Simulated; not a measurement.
# Be2H3Br: from a guess to a relaxed structure, part 3 of 3

Aim: relax a trial structure of Be2H3Br and see where it ends.

DFT PBE, scalar-relativistic, plane waves, PAW.

**7. Relaxation repeated from the relaxed cell**

input.yaml

```yaml
crystal:
  lattice:
    - [3.0675747566, 1.7710651115, 2.2346661881]
    - [-3.0675747566, 1.7710651115, 2.2346661881]
    - [0.0, -3.5421302229, 2.2346661881]
  atoms:
    - { symbol: Be, position: [0.3370391106, 0.3370391106, 0.3370391106] }
    - { symbol: Be, position: [0.6629608894, 0.6629608894, 0.6629608894] }
    - { symbol: H, position: [0.5, 0.0, 0.0] }
    - { symbol: H, position: [0.0, 0.5, 0.0] }
    - { symbol: H, position: [0.0, 0.0, 0.5] }
    - { symbol: Br, position: [0.0, 0.0, 0.0] }
basis:
  ecutwfc: 420
kpoints:
  mp_grid: { grid: [12, 12, 12] }
hamiltonian:
  xc: pbe
scf:
  occupations: { method: gaussian, width: 0.1 }
output:
  forces: true
  stress: true
  eigenvalues: true
  write_density: true
  write_potential: true
  elf: true
  volumetric_format: npy
relax:
  adjacent_minimum: "off"
  f_tol: 0.01
  max_steps: 80
  cell: { stress_tol: 0.05 }
```

Started as:

```bash
$ dft run input.yaml --threads 1 --pin off --max-ram 2048MiB --backend cpu --events-out ev --progress --plain --runs-dir out
```

Log:

```text
Warning: RAYON_NUM_THREADS=1 ignored (pool sized by the plan → 1); use --threads N
Engine: dft, aarch64-unknown-linux-gnu
Pseudopotentials: kind: paw
Pseudopotential: Be, paw, valence charge 2, recommended cutoff 420 eV (normal), Be.paw
Pseudopotential: H, paw, valence charge 1, recommended cutoff 420 eV (normal), H.paw
Pseudopotential: Br, paw, valence charge 7, recommended cutoff 420 eV (normal), Br.paw
Functional definition: PBE
  parameter kappa = 0.804
  parameter beta = 0.06672455060314922
  exchange = pbe_x(kappa = kappa, mu = beta*pi^2/3)
  correlation = pbe_c(beta = beta)
Crystal: 6 atoms, lattice volume = 72.844 Å³
Basis set: ecut = 420 eV, 1411 PW (Γ), exchange–correlation on 60×60×60 points (8 copies of the dense FFT grid, shifted against one another)
Bands: 13, of which v1, the nominal top of the filled ones, is band 7 counted from 1 (6 counted from 0)
Symmetry: 12 space group operations
Space group: R-3m (ITA 166), of the structure as read, at distance tolerance 4.2e-5 Å
k-points: 189 of 1728
Non-local potential: Be, projectors of the file, l = 0: 2, l = 1: 2, l = 2: 1
Non-local potential: H, projectors of the file, l = 0: 2, l = 1: 1
Non-local potential: Br, projectors of the file, l = 0: 2, l = 1: 2, l = 2: 2
PAW form: soft (Blöchl's): semilocal exchange-correlation on the pseudo side does not see the compensation charge
PAW one-centre angular grid: Be, 110 points (default); XC on 64 Gauss nodes
PAW one-centre angular grid: H, 110 points (default); XC on 64 Gauss nodes
PAW one-centre angular grid: Br, 110 points (default); XC on 64 Gauss nodes
Initial density: superposition of atomic densities (neutral atoms: chi_scale 0, normalization atom), corrected by the library's trained network
Initial wavefunctions: pseudopotential atomic-orbital guess
Functional: x = pbe(κ = 0.804, μ = 0.2195149727645171), c = pbe(β = 0.06672455060314922)
SCF iter   1: F=—  HF=-3008.553158 eV  |F-HF|=—  |Δ(HF+E_count)|=         —  Δρ=5.55e-3  dr2=2.33e-2  ethr=1.77e-3  ⟨swp⟩=6.8  Hψ=17117  notcnv=0  defer=1
preconditioner: auto → Kerker (q_TF=auto, 2.073 Å⁻¹)  [metal: Δε(μ)=0.005 eV  Ē_g=7.741 eV  σ=0.100 eV  W_gap=0.03  n_scr=12 (ndim 8)  ℏωp=15.1 eV  f_vac=0.000  D(μ)=1.72/eV (n_scr^D=12)]
SCF iter   2: F=—  HF=-3008.549036 eV  |F-HF|=—  |Δ(HF+E_count)|=   4.12e-3  Δρ=2.79e-3  dr2=7.08e-3  ethr=1.66e-4  ⟨swp⟩=1.1  Hψ=3987  notcnv=0  defer=5
SCF iter   3: F=—  HF=-3008.547935 eV  |F-HF|=—  |Δ(HF+E_count)|=   1.10e-3  Δρ=5.59e-4  dr2=1.78e-4  ethr=5.06e-5  ⟨swp⟩=2.6  Hψ=3352  notcnv=0  defer=5
SCF iter   4: F=—  HF=-3008.548016 eV  |F-HF|=—  |Δ(HF+E_count)|=   8.18e-5  Δρ=1.91e-4  dr2=2.99e-5  ethr=1.27e-6  ⟨swp⟩=1.9  Hψ=3080  notcnv=0  defer=5
SCF iter   5: F=—  HF=-3008.547944 eV  |F-HF|=—  |Δ(HF+E_count)|=   7.20e-5  Δρ=2.52e-5  dr2=6.42e-7  ethr=2.14e-7  ⟨swp⟩=2.4  Hψ=3407  notcnv=0  defer=5
SCF iter   6: F=-3008.547945 eV  HF=-3008.547945 eV  |F-HF|=1.18e-8  |Δ(HF+E_count)|=   4.58e-7  Δρ=5.14e-6  dr2=2.42e-8  ethr=7.14e-10  ⟨swp⟩=13.3  Hψ=19789  notcnv=0
SCF 1 converged in 6 iterations: F = -3008.547945 eV  dr2 = 2.42e-8
relax step   1: F+E_penalty+E_count = -3008.54794486 eV  Δ(F+E_penalty+E_count) = +0.000e0 eV  max|allowed force component| = 1.030e-3 eV/Å  Δτ_max = 0.0000 Å  P = +0.012 GPa  Ω = 72.844 Å³  (6 SCF iters, dr2 threshold 1.00e-7 eV, accepted)
Initial density: handed on by an earlier stage of this run
Initial wavefunctions: pseudopotential atomic-orbital guess (no wavefunctions were taken with the density)
iter 1 solved again at ethr=1.04e-6 eV; its pass at ethr=3.10e-3 eV (dr2=1.46e-4 eV) is discarded
SCF iter   1: F=—  HF=-3008.548036 eV  |F-HF|=—  |Δ(HF+E_count)|=         —  Δρ=5.24e-6  dr2=2.53e-8  ethr=1.04e-6  ⟨swp⟩=3.1  Hψ=23706  notcnv=0
eigensolver tolerance schedule: the retry pair's looser diagonalisation over-reported the residual by 5760.71 of it (diagonalisation noise at an unbounded share of the residual, at the tolerance the schedule requests for it); recorded, not acted on — ethr = c·dr2/N_el stays at c = 1.0e-1
preconditioner: auto → Kerker (q_TF=auto, 2.073 Å⁻¹)  [metal: Δε(μ)=0.024 eV  Ē_g=7.753 eV  σ=0.100 eV  W_gap=0.13  n_scr=12 (ndim 8)  ℏωp=15.1 eV  f_vac=0.000  D(μ)=1.68/eV (n_scr^D=6)]
SCF iter   2: F=—  HF=-3008.547945 eV  |F-HF|=—  |Δ(HF+E_count)|=   9.08e-5  Δρ=3.60e-6  dr2=1.16e-8  ethr=1.81e-10  ⟨swp⟩=3.3  Hψ=5147  notcnv=0
SCF iter   3: F=—  HF=-3008.547945 eV  |F-HF|=—  |Δ(HF+E_count)|=   6.83e-9  Δρ=1.08e-6  dr2=8.88e-10  ethr=8.32e-11  ⟨swp⟩=2.7  Hψ=3568  notcnv=0
SCF iter   4: F=—  HF=-3008.547945 eV  |F-HF|=—  |Δ(HF+E_count)|=  3.57e-10  Δρ=5.78e-7  dr2=1.34e-10  ethr=6.35e-12  ⟨swp⟩=2.5  Hψ=3593  notcnv=0
SCF iter   5: F=-3008.547945 eV  HF=-3008.547945 eV  |F-HF|=4.55e-13  |Δ(HF+E_count)|=  7.05e-11  Δρ=7.60e-8  dr2=3.45e-12  ethr=1.00e-12  ⟨swp⟩=7.8  Hψ=13511  notcnv=0
SCF 2 converged in 5 iterations: F = -3008.547945 eV  dr2 = 3.45e-12
relax step   2: F+E_penalty+E_count = -3008.54794486 eV  Δ(F+E_penalty+E_count) = -3.817e-9 eV  max|allowed force component| = 1.047e-3 eV/Å  Δτ_max = 0.0000 Å  P = +0.012 GPa  Ω = 72.844 Å³  stress off target by 1.17e-2 GPa  SCF on the basis re-selected at this cell (its energy is not comparable with the rows above)  (5 SCF iters)
basis re-selected at this cell: Δ(F+E_penalty+E_count) = -3.817e-9 eV, ΔP = -0.000 GPa vs the last step (what re-selecting the basis moved, of the pressure what is left beyond the Pulay correction that the steps carried, after the strain that the cell walked since its last selection, with what the two solves' SCF thresholds leave and, on support functions, any second-order correction that the steps lacked; it is no measure of the basis error at this ecutwfc). This SCF's stress stands 1.17e-2 GPa from its target on what of the cell is left free (relax.cell.stress_tol is 5.00e-2 GPa) and its largest allowed force component is 1.05e-3 eV/Å (relax.f_tol is 1.00e-2 eV/Å): within both
SCF converged after 5 iterations
Free energy (F): -3008.547945 eV
Harris-Foulkes:  -3008.547945 eV  (|F-HF|=4.55e-13)
Internal energy: -3008.539559 eV  (E = F + TS)
E sigma→0 (E₀):  -3008.543752 eV
Entropy (-TS):   -0.008386 eV (-1.398 meV/atom)
Fermi energy:    3.881055 eV
--- Per-component energies (eV) ---
  E_band       = -36.888425
  E_kinetic    = 199.869498
  E_local      = -301.272544  (includes V_loc(G=0)·N_el)
  E_nonlocal   = 85.141500
  E_hartree    = 82.868405
  E_xc         = -322.795776
  E_vxc        = -169.821745  (∫ρ·V_xc dr)
  E_paw        = -2367.570588  (= ΣΔE_a)
  E_vpaw       = -16.539015  (= ΣTr[D̂ρ^β])
  E_aug_tail   = -0.002940  (compensation charges beyond the density's cutoff)
  E_ewald      = -384.777115
  E_smearing   = -0.008386  (= −TS)
  E_closure    = 0.000000  (closes the sum)
  Σ components = -3008.547945   (vs F -3008.547945, Δ=0.00e0)
--- Forces (eV/Å), atoms counted from 1 ---
  atom   1  Be    -0.00000000    -0.00000000    -0.00104679
  atom   2  Be    -0.00000000     0.00000000     0.00104679
  atom   3  H     -0.00000000    -0.00000000     0.00000000
  atom   4  H     -0.00000000     0.00000000     0.00000000
  atom   5  H     -0.00000000     0.00000000    -0.00000000
  atom   6  Br    -0.00000000     0.00000000     0.00000000
  max |Σ_I F_I| component: 1.39e-17 eV/Å
--- Stress (GPa, compression-positive) ---
        0.011750       0.000000       0.000000
        0.000000       0.011750      -0.000000
        0.000000      -0.000000       0.011031
  P = ⅓ Tr σ = 0.0115 GPa (0.115 kbar)
--- Band table (eV; the first three rows and the last of 189) ---
  k-point 0: bands = ["-14.1043", "-3.1858", "-1.4050", "-1.0728", "-1.0728", "0.2282", "0.2282", "4.2119", "6.6131", "6.6131", "8.3168", "8.7560", "9.7565"]
  k-point 1: bands = ["-14.0925", "-3.3027", "-1.7180", "-1.0649", "-0.9666", "0.2464", "0.6904", "4.0896", "6.5052", "6.6162", "8.2091", "9.0160", "9.6293"]
  k-point 2: bands = ["-14.0599", "-3.6562", "-2.0371", "-1.0428", "-0.8195", "0.2968", "1.5627", "3.8447", "6.2294", "6.6240", "8.1465", "9.3118", "9.4428"]
  k-point 188: bands = ["-13.5671", "-4.8139", "-3.8829", "-3.8829", "1.9420", "2.9231", "2.9425", "2.9425", "5.9739", "6.2208", "6.2208", "12.3266", "12.3266"]
--- Relaxed structure (1 steps of the walk, 1 accepted, 1 SCFs on fresh bases) ---
  F+E_penalty+E_count = -3008.54794486 eV   max|allowed force component| = 1.047e-3 eV/Å   (the final SCF, on the basis selected at the relaxed cell)
  cell:  # Å, volume = 72.8440 Å³
    - [3.0675747565864517, 1.7710651114911553, 2.234666188086791]
    - [-3.0675747565864517, 1.7710651114911553, 2.234666188086791]
    - [0.0, -3.5421302229323106, 2.234666188126418]
  atoms:
    - { symbol: Be, position: [0.3370391106000001, 0.3370391106000001, 0.3370391106] }
    - { symbol: Be, position: [0.6629608894000001, 0.6629608894000001, 0.6629608894] }
    - { symbol: H, position: [0.5, 2.7755575615628914e-17, 2.7755575615628914e-17] }
    - { symbol: H, position: [2.7755575615628914e-17, 0.5, 2.7755575615628914e-17] }
    - { symbol: H, position: [2.7755575615628914e-17, 2.7755575615628914e-17, 0.5] }
    - { symbol: Br, position: [0.0, 0.0, 0.0] }
```

Wall time 24 s (1 thread of Arm Neoverse V2, shared host); peak memory 0.45 GiB.

The steps of the relaxation:

```csv
step,energy from step 1 (eV/cell),largest force component (eV/Å),pressure (GPa),volume (Å³)
1,0.0000,0.0010,0.01,72.84
2,0.0000,0.0010,0.01,72.84
```

Step 1 is the start. Step 2 repeats the geometry before it on a plane-wave basis chosen anew for that cell, so its energy need not be comparable with the rows above.

Lengths and angles in the start's conventional setting:

|  | before | after | change |
| --- | --- | --- | --- |
| a (Å) | 6.135 | 6.135 | 0.0 % |
| b (Å) | 6.135 | 6.135 | 0.0 % |
| c (Å) | 6.704 | 6.704 | 0.0 % |
| volume (Å³/atom) | 12.14 | 12.14 | 0.0 % |
| shortest distance (Å) | 2.094 | 2.094 | 0.0 % |
| space group (0.01 Å) | R-3m | R-3m | same |

Forces and stress were held to the start's 12 operations: a distortion of lower symmetry was not tested.

The maps below are laid out on this run's own conventional cell (a, b, c = 6.135, 6.135, 6.704 Å).

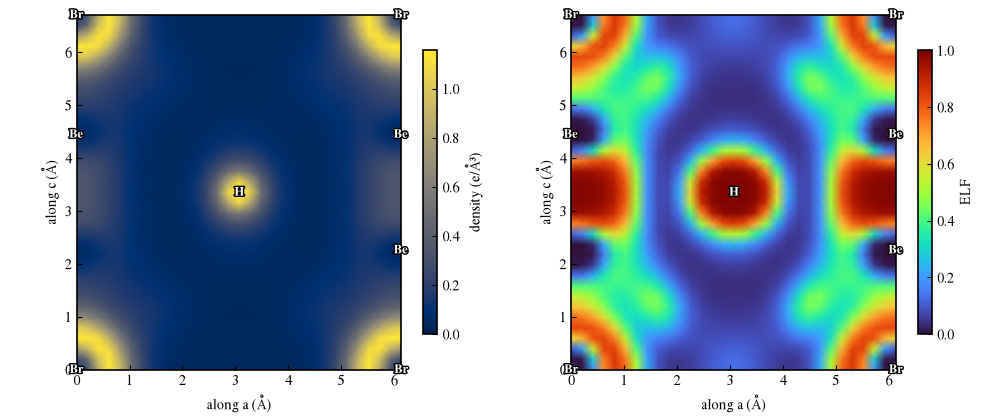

Density (left) and ELF (right) in a lattice plane of the grid's cell (edges 6.14 and 6.70 Å, at 0.000 of the third edge), which holds Be and H and Br. Only atoms in the plane are labelled; the density scale stops at 1.16 e/Å³. Both are smooth fields of the valence electrons: close to the nuclei they are not physical.

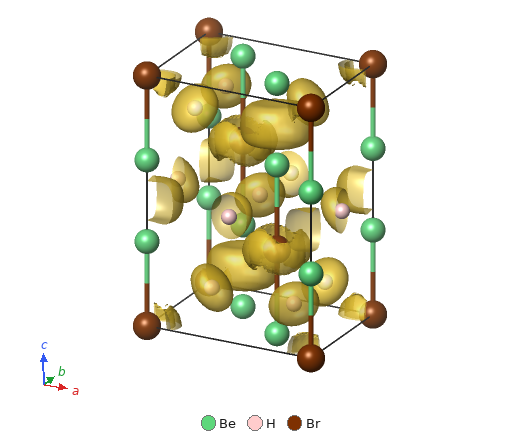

Surface of ELF = 0.85, drawn in one cell.

Maxima of ELF outside the ion cores: 1.00 at H; 0.99 on the Be–Be line, 1.1 Å from Be; 0.87 on the Br–H line, 0.8 Å from Br.

**8. Changed: chi_scale 0.3**

input.yaml, as its differences from that of step 7:

```diff
@@ -20,14 +20,6 @@
   occupations: { method: gaussian, width: 0.1 }
+  initial_density: { chi_scale: 0.3 }
 output:
   forces: true
+  eigenvalues: true
   stress: true
-  eigenvalues: true
-  write_density: true
-  write_potential: true
-  elf: true
-  volumetric_format: npy
-relax:
-  adjacent_minimum: "off"
-  f_tol: 0.01
-  max_steps: 80
-  cell: { stress_tol: 0.05 }
```

Started as:

```bash
$ dft run input.yaml --threads 1 --pin off --max-ram 2048MiB --backend cpu --events-out ev --progress --plain --runs-dir out
```

Log, cut to the lines that bear on the results:

```text
Warning: RAYON_NUM_THREADS=1 ignored (pool sized by the plan → 1); use --threads N
[...]
[... 5 set-up lines as earlier in the session ...]
[...]
Crystal: 6 atoms, lattice volume = 72.844 Å³
[...]
  atom   5  H     -0.00000000     0.00000000     0.00000000
  atom   6  Br    -0.00000000     0.00000000    -0.00000000
[...]
--- Stress (GPa, compression-positive) ---
        0.011790       0.000000      -0.000000
        0.000000       0.011790      -0.000000
        0.000000      -0.000000       0.010877
  P = ⅓ Tr σ = 0.0115 GPa (0.115 kbar)
--- Band table (eV; the first three rows and the last of 189) ---
  k-point 0: bands = ["-14.1042", "-3.1857", "-1.4049", "-1.0727", "-1.0727", "0.2283", "0.2283", "4.2119", "6.6131", "6.6131", "8.3169", "8.7561", "9.7565"]
[...]
```

Run time: 12 s. Hardware: 1 thread of Arm Neoverse V2, shared host; peak memory 0.41 GiB.

| run | ending | energy change | pressure (GPa) | gap (eV) | force (eV/Å) | cycles | time |
| --- | --- | --- | --- | --- | --- | --- | --- |
| step 7 | converged | 0 | 0.0 | 0.00 | 0.00 | - | 24 s |
| variant | converged | 0.0 meV/atom | 0.0 | 0.00 | 0.00 | 8 | 12 s |

Same state: the changed start leaves the energy within 0.5 meV/atom.

**9. Outcome**

This closing draws on all 3 parts. Changes of volume or cell count from the first structure of part 1.

| quantity | value |
| --- | --- |
| symmetry at the end (tolerance 0.05 Å) | space group R-3m (No. 166) |
| conventional cell | a = 6.135 Å, b = 6.135 Å, c = 6.704 Å, α = 90.00°, β = 90.00°, γ = 120.00° |
| volume | 12.14 Å³/atom |
| energy over the elements (uncorrected; H, N, O, F and Cl as molecules) | +1.30 eV/atom |
| gap on the mesh | none (metal) |

In words: The space group R-3m (No. 166) is kept, and the volume per atom grows by 2.4 % from the first guess. With a positive formation energy it can't be a ground state. No finished test with a distortion of lower symmetry is shown, so the end may be a saddle point. Spin polarisation is off in the runs that give these values; a magnetic solution could lie lower.
